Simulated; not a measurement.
Below: the site moment of Cr2CdSe4, space group Fd-3m.

Computed with an electronic-structure code: PBEsol with U = 3.5 eV on Cr d; plane-wave spin-polarised DFT, collinear, default PAW files, self-consistent single point. Run with cutoff 420 eV, 6×6×6 k-mesh, Fermi-Dirac occupations, smearing width 0.1 eV, initial order ferro ++++, supercell matrix ([1, 0, 0], [0, 1, 0], [0, 0, 1]), start orbitals atoms, PAW set soft 2, starting moments on Cr, summing to 12 μB. The run is spin-polarised, with a total moment of 12.01 μB a cell. Functional: PBEsol with U = 3.5 eV on Cr d. The state is ferromagnetic and need not be the lowest. The cell is a database entry; whether it is the phase that this substance takes at low temperature was not checked, so the results belong to this structure alone.

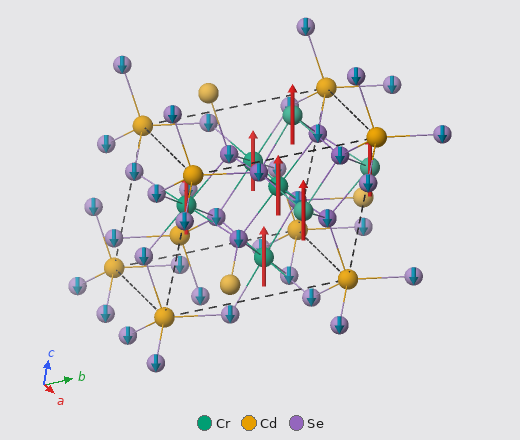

Site moment as arrows, the longest 3.15 μB. Up and down stand for the sign. Arrows give size and sign along the axis of quantisation, drawn up and down the page. Each arrow also spans its atom, so small moments look longer than they are. The two directions have two colours. Some periodic images of atoms are drawn too.

**Question.** What does this show?

The site moments add up to 11.07 μB, near the cell's 12.01 μB; the rest lies between the atoms. Symmetry leaves 3 kinds of site among the 14 atoms, and equivalent atoms carry values of equal size. Of the site moment by atom, the largest in size is 3.15 μB, on Cr1.

Run time: 46 s on 4 threads of Arm Neoverse V2, shared host (SCF, PBEsol+U, spin-polarised, Cr2CdSe4, 14 atoms, k-mesh 6×6×6, cutoff 420 eV).

[Hosts, paths, dates, database ids (printed as entryN), source tags and the programs' standing remarks are cut or masked in the printed files.]

[Where a cell is said to come from a database of computed structures, the database is the Materials Project.]
